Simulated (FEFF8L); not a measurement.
# Fine structure above the Se K edge of TiSe₂

TiSe₂ in the trigonal space group P3̄m1; a = 3.536 Å and c = 6.004 Å. The EXAFS of the Se atoms was computed with FEFF from the structure: scattering paths within 5.3 Å, amplitude factor 1. Left: the oscillations, weighted by k². Right: the size of their Fourier transform over k from 3 to 14.5 1/Å. Ticks at the foot mark the neighbours' distances.

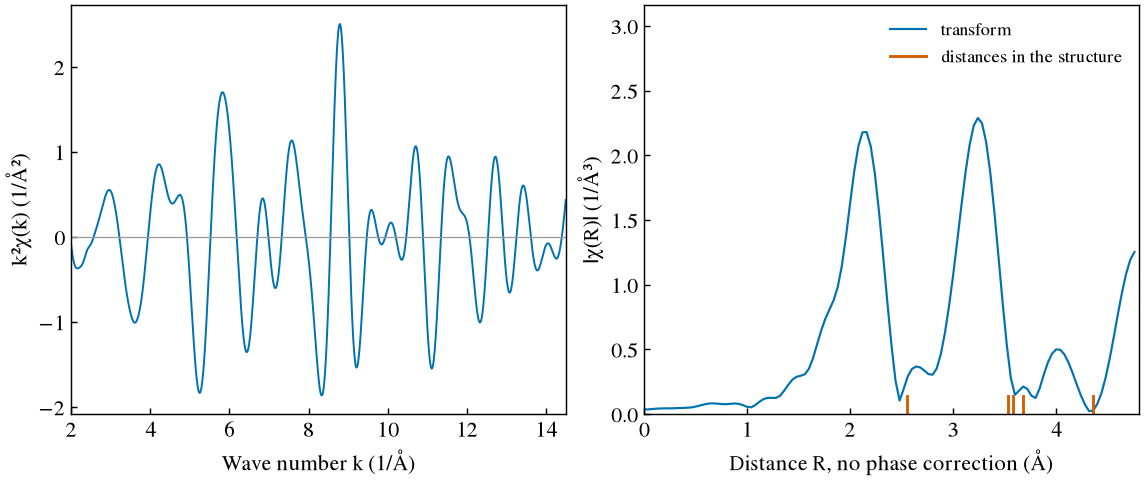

The transform's first clear peak stands at 2.14 Å, 0.41 Å short of the nearest shell (three Ti at 2.55 Å): without a phase correction peaks appear at too small a distance. Farther out follow six Se at 3.54 Å, three Se at 3.58 Å and three Se at 3.68 Å. The highest peak lies at 3.24 Å. Thermal motion is put in for 77 K by a Debye model, whose Debye temperature of 310 K is assumed. As all pairs share one Debye temperature, stiff bonds come out too soft and soft ones too stiff.

Measured cost: 4.7 s on 1 thread of Arm Neoverse V2, shared host (FEFF8L, EXAFS paths, TiSe2, core hole full).
